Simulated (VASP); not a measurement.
# Neighbours in KMgF₃, shell by shell

KMgF₃ (space group Pm3̄m, No. 221), a = 3.970 Å. Cell and atoms were relaxed with r²SCAN in VASP.

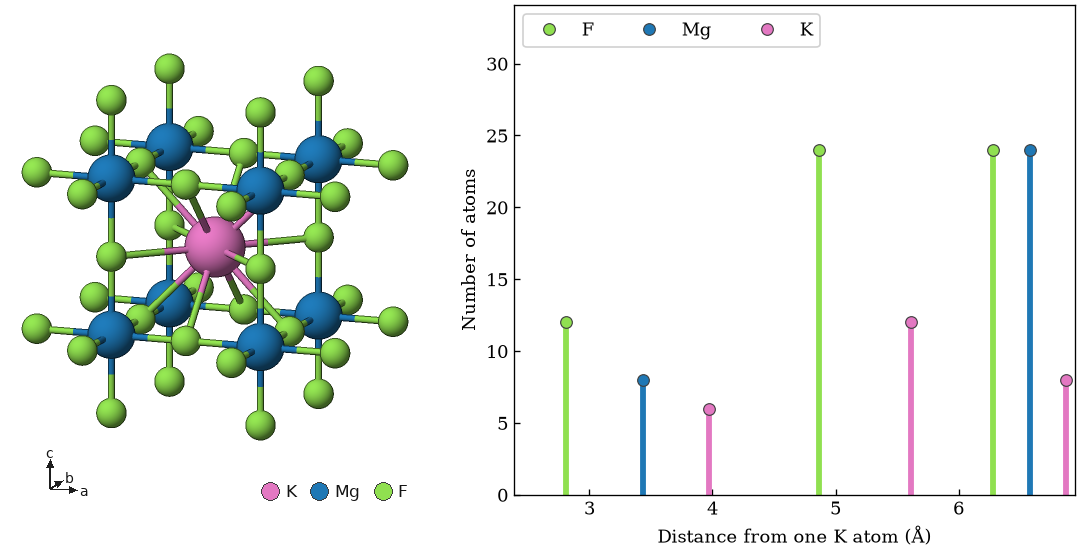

Counting outward from one K, the atoms come in shells: 12 F at 2.81 Å, 8 Mg at 3.44 Å, 6 K at 3.97 Å and 24 F at 4.86 Å. A pair distribution function has its peaks at these distances, each broadened by the atoms' motion. The nearest other K atoms lie 3.97 Å away, 1.41 times as far as the first shell.

| distance (Å) | element | atoms |
| --- | --- | --- |
| 2.807 | F | 12 |
| 3.438 | Mg | 8 |
| 3.970 | K | 6 |
| 4.862 | F | 24 |
| 5.614 | K | 12 |
| 6.277 | F | 24 |
| 6.584 | Mg | 24 |
| 6.876 | K | 8 |

Measured cost: 27 s on 8 MPI ranks of Intel Xeon 6975P-C (Granite Rapids), shared host (VASP, cell relaxation, r2SCAN, KMgF3, 5 atoms, k-mesh 6×6×6, cutoff 560 eV).
